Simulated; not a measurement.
Molecular dynamics of Si$_{2}$H$_{6}$SO (part 1 of 2)

- system: Si$_{2}$H$_{6}$SO, SMILES O[SiH]([SiH3])S
- method: RKS PBE-d3bjatm/6-31G*

The geometry comes from this level: PBE0-D4/def2-TZVP. Figures and captions count atoms from 1; the log counts them from 0 in places.

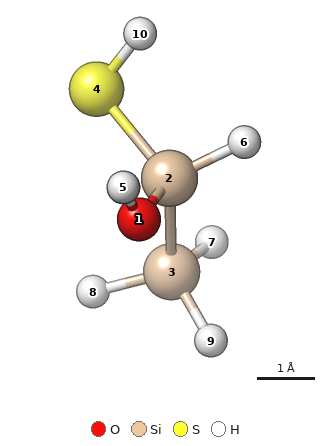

Fig. 1: The starting structure (ball-and-stick view, seen at an oblique angle; atoms are numbered from 1 in the order of the input). Bond lengths as drawn: H–O 0.96 Å, H–S 1.34 Å, H–Si 1.49 Å, O–Si 1.65 Å, Si–Si 2.34 Å and S–Si 2.15 Å.

The input
```yaml
crystal:
  periodic: [false, false, false]
  atoms:
    - {symbol: O, position_ang: [-1.821655, 0.570137, -0.189287]}
    - {symbol: Si, position_ang: [-0.178996, 0.598202, -0.069109]}
    - {symbol: Si, position_ang: [0.444342, -1.442392, 0.879874]}
    - {symbol: S, position_ang: [0.791284, 0.773583, -1.977393]}
    - {symbol: H, position_ang: [-2.238278, 1.234199, -0.742270]}
    - {symbol: H, position_ang: [0.281428, 1.776429, 0.716469]}
    - {symbol: H, position_ang: [1.884193, -1.384081, 1.246572]}
    - {symbol: H, position_ang: [0.239177, -2.533161, -0.109935]}
    - {symbol: H, position_ang: [-0.357748, -1.730866, 2.098236]}
    - {symbol: H, position_ang: [1.039455, 2.086851, -1.850157]}
basis:
  gaussian: {orbitals: "6-31G*"}
hamiltonian: {xc: {name: PBE}, dispersion: d3bjatm}
md: {timestep: 0.5 fs, n_steps: 30, ensemble: nve, temperature: 300, initial_velocities: maxwell_boltzmann, seed: 242}
```

Launched with:
```bash
dft run in.yaml --threads 2 --pin off --events-out ev --progress --plain --max-ram 4352MiB
```

Output
```
Functional definition: PBE
  name "PBE"
  cite "Perdew, Burke & Ernzerhof, Phys. Rev. Lett. 77, 3865 (1996) doi:10.1103/PhysRevLett.77.3865"
  parent pbe
  parameter kappa = 0.804
  parameter beta = 0.06672455060314922
  exchange = pbe_x(kappa = kappa, mu = beta*pi^2/3)
  correlation = pbe_c(beta = beta)
1029 factors; their error is unknown
mean field evaluation 1: about -28714.6505 eV, gradient 5.4e1 eV
mean field evaluation 2: about -28687.0820 eV, gradient 1.3e2 eV
mean field evaluation 4: about -28719.9995 eV, gradient 6.9e0 eV
mean field evaluation 8: about -28720.1449 eV, gradient 1.3e-1 eV
mean field evaluation 16: about -28720.0585 eV, gradient 5.9e-5 eV
mean field -28720.05849849 eV, -1055.4426826648 hartree, gradient 5.9e-5 eV, S^2 0.000000; 0 other end points of the search recorded, 0 dependent functions left out
the calculation of the forces begins
reference -28720.05853913 eV, -1055.4426841583 hartree; 29, 29 occupied and 55, 55 virtual orbitals, 1029 factors
md step     0: t =     0.00 fs  T =   300.0 K  F+E_penalty+E_count = -28720.30383875 eV  E_kin = 0.310224 eV  conserved = -28719.99361475 eV  (25 SCF iters)
these checks for a lower state are left out or cut short: starts, cluster_reference, orbital_swaps, neighbouring_geometries, increment
1029 factors; their error is unknown
mean field -28720.06256767 eV, -1055.4428322042 hartree, gradient 2.3e-5 eV, S^2 0.000000; 0 other end points of the search recorded, 0 dependent functions left out
the calculation of the forces begins
reference -28720.06260833 eV, -1055.4428336985 hartree; 29, 29 occupied and 55, 55 virtual orbitals, 1029 factors
md step     1: t =     0.50 fs  T =   303.8 K  F+E_penalty+E_count = -28720.30787597 eV  E_kin = 0.314109 eV  conserved = -28719.99376735 eV  (27 SCF iters)
[... from here on the SCF iterations and repeated set-up lines of each step are left out, up to the last step ...]
md step     2: t =     1.00 fs  T =   291.5 K  F+E_penalty+E_count = -28720.29496669 eV  E_kin = 0.301418 eV  conserved = -28719.99354911 eV  (27 SCF iters)
md step     3: t =     1.50 fs  T =   266.0 K  F+E_penalty+E_count = -28720.26813534 eV  E_kin = 0.275040 eV  conserved = -28719.99309573 eV  (27 SCF iters)
md step     4: t =     2.00 fs  T =   233.7 K  F+E_penalty+E_count = -28720.23420887 eV  E_kin = 0.241624 eV  conserved = -28719.99258457 eV  (27 SCF iters)
md step     5: t =     2.50 fs  T =   202.0 K  F+E_penalty+E_count = -28720.20108214 eV  E_kin = 0.208919 eV  conserved = -28719.99216306 eV  (29 SCF iters)
md step     6: t =     3.00 fs  T =   177.4 K  F+E_penalty+E_count = -28720.17535178 eV  E_kin = 0.183427 eV  conserved = -28719.99192445 eV  (29 SCF iters)
md step     7: t =     3.50 fs  T =   163.3 K  F+E_penalty+E_count = -28720.16077364 eV  E_kin = 0.168865 eV  conserved = -28719.99190910 eV  (29 SCF iters)
md step     8: t =     4.00 fs  T =   160.0 K  F+E_penalty+E_count = -28720.15759970 eV  E_kin = 0.165495 eV  conserved = -28719.99210421 eV  (28 SCF iters)
md step     9: t =     4.50 fs  T =   164.7 K  F+E_penalty+E_count = -28720.16277864 eV  E_kin = 0.170333 eV  conserved = -28719.99244556 eV  (29 SCF iters)
md step    10: t =     5.00 fs  T =   172.3 K  F+E_penalty+E_count = -28720.17101259 eV  E_kin = 0.178195 eV  conserved = -28719.99281775 eV  (28 SCF iters)
md step    11: t =     5.50 fs  T =   177.5 K  F+E_penalty+E_count = -28720.17662633 eV  E_kin = 0.183557 eV  conserved = -28719.99306970 eV  (27 SCF iters)
md step    12: t =     6.00 fs  T =   176.8 K  F+E_penalty+E_count = -28720.17591081 eV  E_kin = 0.182837 eV  conserved = -28719.99307411 eV  (27 SCF iters)
md step    13: t =     6.50 fs  T =   170.4 K  F+E_penalty+E_count = -28720.16899365 eV  E_kin = 0.176171 eV  conserved = -28719.99282234 eV  (28 SCF iters)
md step    14: t =     7.00 fs  T =   161.8 K  F+E_penalty+E_count = -28720.15983479 eV  E_kin = 0.167351 eV  conserved = -28719.99248406 eV  (28 SCF iters)
md step    15: t =     7.50 fs  T =   156.0 K  F+E_penalty+E_count = -28720.15359351 eV  E_kin = 0.161271 eV  conserved = -28719.99232203 eV  (27 SCF iters)
md step    16: t =     8.00 fs  T =   155.0 K  F+E_penalty+E_count = -28720.15273528 eV  E_kin = 0.160259 eV  conserved = -28719.99247590 eV  (27 SCF iters)
md step    17: t =     8.50 fs  T =   156.8 K  F+E_penalty+E_count = -28720.15499602 eV  E_kin = 0.162168 eV  conserved = -28719.99282797 eV  (27 SCF iters)
md step    18: t =     9.00 fs  T =   156.6 K  F+E_penalty+E_count = -28720.15508441 eV  E_kin = 0.161971 eV  conserved = -28719.99311390 eV  (27 SCF iters)
md step    19: t =     9.50 fs  T =   150.3 K  F+E_penalty+E_count = -28720.14858542 eV  E_kin = 0.155442 eV  conserved = -28719.99314388 eV  (28 SCF iters)
md step    20: t =    10.00 fs  T =   137.3 K  F+E_penalty+E_count = -28720.13487190 eV  E_kin = 0.141959 eV  conserved = -28719.99291279 eV  (28 SCF iters)
md step    21: t =    10.50 fs  T =   120.7 K  F+E_penalty+E_count = -28720.11733768 eV  E_kin = 0.124793 eV  conserved = -28719.99254477 eV  (28 SCF iters)
md step    22: t =    11.00 fs  T =   105.8 K  F+E_penalty+E_count = -28720.10159638 eV  E_kin = 0.109405 eV  conserved = -28719.99219111 eV  (28 SCF iters)
md step    23: t =    11.50 fs  T =    97.9 K  F+E_penalty+E_count = -28720.09315204 eV  E_kin = 0.101189 eV  conserved = -28719.99196312 eV  (28 SCF iters)
md step    24: t =    12.00 fs  T =   100.3 K  F+E_penalty+E_count = -28720.09560246 eV  E_kin = 0.103686 eV  conserved = -28719.99191598 eV  (28 SCF iters)
md step    25: t =    12.50 fs  T =   113.8 K  F+E_penalty+E_count = -28720.10969546 eV  E_kin = 0.117637 eV  conserved = -28719.99205876 eV  (28 SCF iters)
md step    26: t =    13.00 fs  T =   136.1 K  F+E_penalty+E_count = -28720.13314673 eV  E_kin = 0.140781 eV  conserved = -28719.99236546 eV  (27 SCF iters)
md step    27: t =    13.50 fs  T =   162.8 K  F+E_penalty+E_count = -28720.16108383 eV  E_kin = 0.168312 eV  conserved = -28719.99277219 eV  (27 SCF iters)
md step    28: t =    14.00 fs  T =   187.6 K  F+E_penalty+E_count = -28720.18711874 eV  E_kin = 0.193945 eV  conserved = -28719.99317326 eV  (27 SCF iters)
md step    29: t =    14.50 fs  T =   204.7 K  F+E_penalty+E_count = -28720.20508308 eV  E_kin = 0.211656 eV  conserved = -28719.99342672 eV  (27 SCF iters)
these checks for a lower state are left out or cut short: starts, cluster_reference, orbital_swaps, neighbouring_geometries, increment
1029 factors; their error is unknown
mean field -28719.96593459 eV, -1055.4392810042 hartree, gradient 2.5e-5 eV, S^2 0.000000; 0 other end points of the search recorded, 0 dependent functions left out
the calculation of the forces begins
reference -28719.96597571 eV, -1055.4392825154 hartree; 29, 29 occupied and 55, 55 virtual orbitals, 1029 factors
1029 factors; their error is unknown
mean field evaluation 256: about -28720.0530 eV, gradient 1.5e-1 eV
mean field -28719.96593459 eV, -1055.4392810042 hartree, gradient 2.5e-5 eV, S^2 0.000000; 1 other end points of the search recorded, 0 dependent functions left out
the calculation of the forces begins
reference -28719.96597571 eV, -1055.4392825154 hartree; 29, 29 occupied and 55, 55 virtual orbitals, 1029 factors
md step    30: t =    15.00 fs  T =   210.7 K  F+E_penalty+E_count = -28720.21124529 eV  E_kin = 0.217843 eV  conserved = -28719.99340277 eV  (27 SCF iters)
```

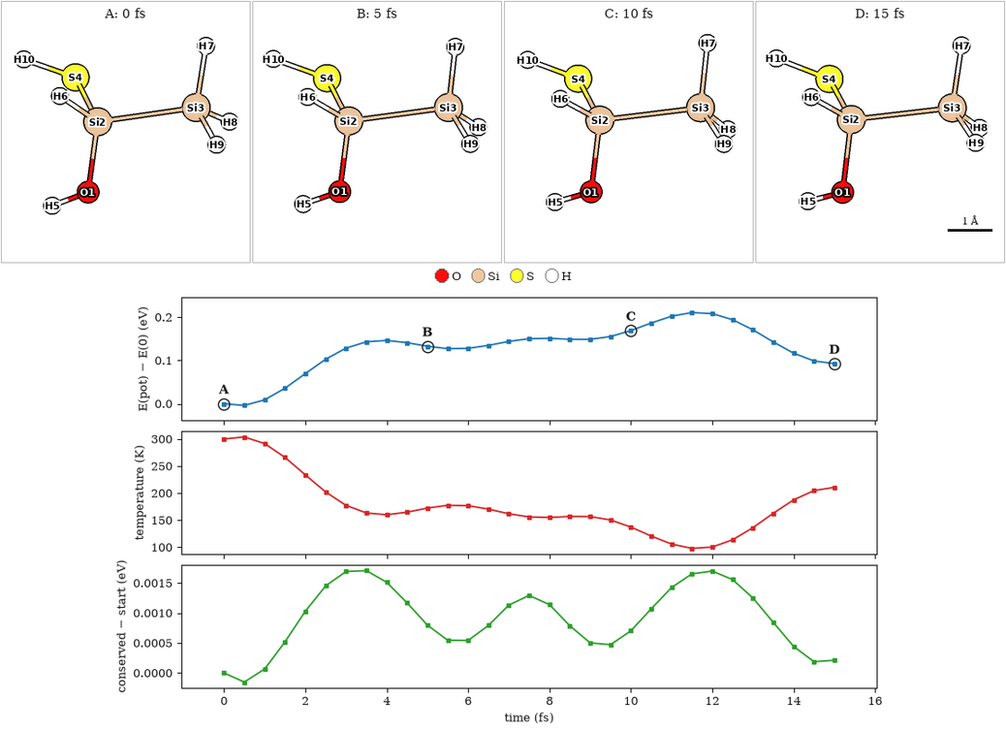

Fig. 2: Frames of the molecular dynamics (ball-and-stick, seen at a tilt) above the curves, on which the letters mark them. The trajectory kept here has 31 frames over 15 fs. The temperature starts at 300 K, ranges from 98 to 304 K and averages 147 K over the second half. The potential energy ends 0.093 eV above its first value. The conserved quantity stays within 0.0019 eV. After an unweighted best fit of the last frame on the first, the root-mean-square displacement is 0.10 Å, and H8 has moved furthest (0.17 Å).

```
Total energy: -28720.21128641 eV, -1055.4482975171 hartree
Atom 0 at    -1.825648     0.555635    -0.233546 Å, force     0.507540    -0.366421     0.470677 eV/Å
Atom 1 at    -0.133615     0.626382    -0.070628 Å, force    -1.216081    -0.963083     0.854084 eV/Å
Atom 2 at     0.441964    -1.474445     0.907510 Å, force    -0.080482     0.895204    -0.168804 eV/Å
Atom 3 at     0.755586     0.783757    -1.971649 Å, force     0.767746     0.723475    -0.906436 eV/Å
Atom 4 at    -2.129240     1.176176    -0.909089 Å, force    -0.305788     0.370174    -0.401258 eV/Å
Atom 5 at     0.241842     1.837333     0.674237 Å, force     0.318634     0.471381     0.338381 eV/Å
Atom 6 at     1.897981    -1.408150     1.242652 Å, force     0.119963    -0.213417    -0.091634 eV/Å
Atom 7 at     0.085863    -2.453877    -0.148464 Å, force     0.154380    -0.330199    -0.164241 eV/Å
Atom 8 at    -0.303257    -1.821447     2.147637 Å, force    -0.154484     0.036965     0.157309 eV/Å
Atom 9 at     1.055664     2.133848    -1.855954 Å, force    -0.111428    -0.624078    -0.088077 eV/Å
Dipole moment:     0.055939     0.347967    -0.007663 e Å
```

Trajectory as extended XYZ (Å, eV, eV/Å), 31 frames, from step=0 to step=30
```
10
Properties=species:S:1:pos:R:3:forces:R:3 step=0 time_fs=0.0 energy=-28720.30384 temperature=300.0
O    -1.8217    0.5701   -0.1893   -0.6694  -0.6817   0.4677
Si   -0.1790    0.5982   -0.0691    0.5863  -0.2055   0.2155
Si    0.4443   -1.4424    0.8799   -0.0893   0.2110  -0.0785
S     0.7913    0.7736   -1.9774    0.1521  -0.3525  -0.3819
H    -2.2383    1.2342   -0.7423   -0.3298   0.6073  -0.4835
H     0.2814    1.7764    0.7165    0.1423   0.2357   0.1535
H     1.8842   -1.3841    1.2466    0.2387  -0.0046   0.0645
H     0.2392   -2.5332   -0.1099   -0.0240  -0.1896  -0.1508
H    -0.3577   -1.7309    2.0982   -0.1193  -0.0657   0.2068
H     1.0395    2.0869   -1.8502    0.1124   0.4455  -0.0132
10
Properties=species:S:1:pos:R:3:forces:R:3 step=1 time_fs=0.5 energy=-28720.30788 temperature=303.8
O    -1.8196    0.5694   -0.1901   -1.0092  -0.2407   0.0792
Si   -0.1778    0.5990   -0.0707    0.6474  -0.0402   0.4181
Si    0.4449   -1.4440    0.8811   -0.3018   0.2442  -0.1932
S     0.7895    0.7735   -1.9765    0.2314  -0.0842  -0.3990
H    -2.2390    1.2401   -0.7555   -0.0378   0.1531  -0.1035
H     0.2774    1.7903    0.7242    0.0920   0.0484   0.0235
H     1.8723   -1.3773    1.2483    0.4532  -0.0247   0.0974
H     0.2247   -2.5288   -0.1149    0.0117  -0.1741  -0.1235
H    -0.3535   -1.7344    2.0982   -0.1519  -0.0691   0.2431
H     1.0402    2.0963   -1.8469    0.0650   0.1872  -0.0420
10
Properties=species:S:1:pos:R:3:forces:R:3 step=2 time_fs=1.0 energy=-28720.29497 temperature=291.5
O    -1.8176    0.5686   -0.1909   -1.3211   0.1698  -0.2914
Si   -0.1765    0.5998   -0.0722    0.6963   0.1186   0.6133
Si    0.4454   -1.4455    0.8822   -0.5117   0.2645  -0.3027
S     0.7878    0.7734   -1.9756    0.3103   0.1809  -0.4164
H    -2.2399    1.2463   -0.7690    0.2336  -0.2707   0.2598
H     0.2735    1.8043    0.7319    0.0467  -0.1306  -0.1007
H     1.8614   -1.3706    1.2502    0.6559  -0.0430   0.1280
H     0.2103   -2.5248   -0.1202    0.0497  -0.1506  -0.0883
H    -0.3497   -1.7382    2.0986   -0.1774  -0.0702   0.2689
H     1.0411    2.1062   -1.8438    0.0176  -0.0686  -0.0706
10
Properties=species:S:1:pos:R:3:forces:R:3 step=3 time_fs=1.5 energy=-28720.26813 temperature=266.0
O    -1.8159    0.5678   -0.1918   -1.5741   0.5084  -0.6059
Si   -0.1752    0.6006   -0.0737    0.7295   0.2628   0.7970
Si    0.4459   -1.4471    0.8834   -0.7066   0.2741  -0.4007
S     0.7861    0.7734   -1.9747    0.3857   0.4271  -0.4353
H    -2.2401    1.2518   -0.7819    0.4557  -0.6213   0.5678
H     0.2698    1.8180    0.7395    0.0081  -0.2950  -0.2148
H     1.8521   -1.3640    1.2525    0.8338  -0.0601   0.1533
H     0.1961   -2.5212   -0.1256    0.0894  -0.1209  -0.0469
H    -0.3462   -1.7421    2.0998   -0.1947  -0.0687   0.2828
H     1.0420    2.1159   -1.8409   -0.0266  -0.3062  -0.0973
10
Properties=species:S:1:pos:R:3:forces:R:3 step=4 time_fs=2.0 energy=-28720.23421 temperature=233.7
O    -1.8144    0.5671   -0.1928   -1.7526   0.7552  -0.8441
Si   -0.1739    0.6014   -0.0752    0.7451   0.3867   0.9667
Si    0.4464   -1.4486    0.8845   -0.8739   0.2762  -0.4813
S     0.7844    0.7733   -1.9738    0.4550   0.6431  -0.4566
H    -2.2393    1.2559   -0.7934    0.6140  -0.8776   0.7996
H     0.2661    1.8310    0.7465   -0.0230  -0.4404  -0.3158
H     1.8448   -1.3575    1.2551    0.9739  -0.0771   0.1700
H     0.1820   -2.5179   -0.1312    0.1302  -0.0874  -0.0012
H    -0.3432   -1.7462    2.1016   -0.2030  -0.0644   0.2837
H     1.0429    2.1249   -1.8381   -0.0656  -0.5141  -0.1211
10
Properties=species:S:1:pos:R:3:forces:R:3 step=5 time_fs=2.5 energy=-28720.20108 temperature=202.0
O    -1.8131    0.5665   -0.1939   -1.8508   0.9042  -0.9974
Si   -0.1724    0.6022   -0.0765    0.7423   0.4867   1.1208
Si    0.4467   -1.4501    0.8856   -1.0022   0.2742  -0.5393
S     0.7827    0.7733   -1.9730    0.5164   0.8213  -0.4808
H    -2.2370    1.2579   -0.8030    0.7039  -1.0329   0.9462
H     0.2623    1.8430    0.7527   -0.0464  -0.5641  -0.4020
H     1.8399   -1.3513    1.2581    1.0654  -0.0951   0.1754
H     0.1682   -2.5148   -0.1368    0.1714  -0.0524   0.0467
H    -0.3407   -1.7504    2.1041   -0.2022  -0.0572   0.2716
H     1.0436    2.1326   -1.8357   -0.0979  -0.6847  -0.1411
10
Properties=species:S:1:pos:R:3:forces:R:3 step=6 time_fs=3.0 energy=-28720.17535 temperature=177.4
O    -1.8122    0.5661   -0.1951   -1.8685   0.9555  -1.0628
Si   -0.1709    0.6031   -0.0777    0.7211   0.5609   1.2586
Si    0.4470   -1.4515    0.8866   -1.0831   0.2716  -0.5713
S     0.7811    0.7734   -1.9723    0.5689   0.9575  -0.5083
H    -2.2330    1.2574   -0.8104    0.7254  -1.0866   1.0041
H     0.2585    1.8536    0.7580   -0.0621  -0.6648  -0.4727
H     1.8375   -1.3452    1.2615    1.1010  -0.1152   0.1674
H     0.1549   -2.5118   -0.1423    0.2122  -0.0180   0.0945
H    -0.3387   -1.7548    2.1073   -0.1925  -0.0471   0.2471
H     1.0441    2.1388   -1.8336   -0.1225  -0.8137  -0.1567
10
Properties=species:S:1:pos:R:3:forces:R:3 step=7 time_fs=3.5 energy=-28720.16077 temperature=163.3
O    -1.8115    0.5658   -0.1965   -1.8077   0.9104  -1.0389
Si   -0.1694    0.6040   -0.0789    0.6826   0.6086   1.3799
Si    0.4471   -1.4530    0.8876   -1.1124   0.2714  -0.5757
S     0.7795    0.7735   -1.9715    0.6118   1.0493  -0.5391
H    -2.2273    1.2544   -0.8153    0.6801  -1.0399   0.9719
H     0.2545    1.8626    0.7622   -0.0705  -0.7422  -0.5275
H     1.8377   -1.3394    1.2653    1.0780  -0.1383   0.1453
H     0.1420   -2.5088   -0.1475    0.2516   0.0138   0.1404
H    -0.3372   -1.7592    2.1110   -0.1747  -0.0344   0.2114
H     1.0442    2.1429   -1.8319   -0.1388  -0.8986  -0.1676
10
Properties=species:S:1:pos:R:3:forces:R:3 step=8 time_fs=4.0 energy=-28720.15760 temperature=160.0
O    -1.8111    0.5656   -0.1981   -1.6712   0.7698  -0.9241
Si   -0.1677    0.6050   -0.0799    0.6279   0.6301   1.4844
Si    0.4472   -1.4544    0.8885   -1.0907   0.2760  -0.5531
S     0.7780    0.7738   -1.9709    0.6445   1.0955  -0.5730
H    -2.2200    1.2488   -0.8179    0.5702  -0.8940   0.8478
H     0.2503    1.8698    0.7651   -0.0720  -0.7963  -0.5665
H     1.8405   -1.3340    1.2695    0.9992  -0.1646   0.1096
H     0.1298   -2.5059   -0.1524    0.2888   0.0413   0.1824
H    -0.3361   -1.7638    2.1152   -0.1500  -0.0195   0.1663
H     1.0441    2.1450   -1.8306   -0.1466  -0.9384  -0.1738
10
Properties=species:S:1:pos:R:3:forces:R:3 step=9 time_fs=4.5 energy=-28720.16278 temperature=164.7
O    -1.8109    0.5656   -0.1998   -1.4639   0.5354  -0.7177
Si   -0.1661    0.6061   -0.0808    0.5588   0.6262   1.5718
Si    0.4472   -1.4558    0.8894   -1.0233   0.2871  -0.5061
S     0.7765    0.7741   -1.9702    0.6669   1.0959  -0.6100
H    -2.2113    1.2411   -0.8185    0.3993  -0.6512   0.6316
H     0.2459    1.8751    0.7666   -0.0669  -0.8272  -0.5899
H     1.8457   -1.3289    1.2740    0.8718  -0.1940   0.0624
H     0.1182   -2.5028   -0.1569    0.3231   0.0633   0.2189
H    -0.3353   -1.7684    2.1199   -0.1200  -0.0030   0.1142
H     1.0436    2.1447   -1.8297   -0.1457  -0.9327  -0.1751
```

The run behind this (10 atoms in its input) took 32 s of wall time on 2 threads of AMD EPYC 9B14. The host was shared with other jobs. The program was a development build.
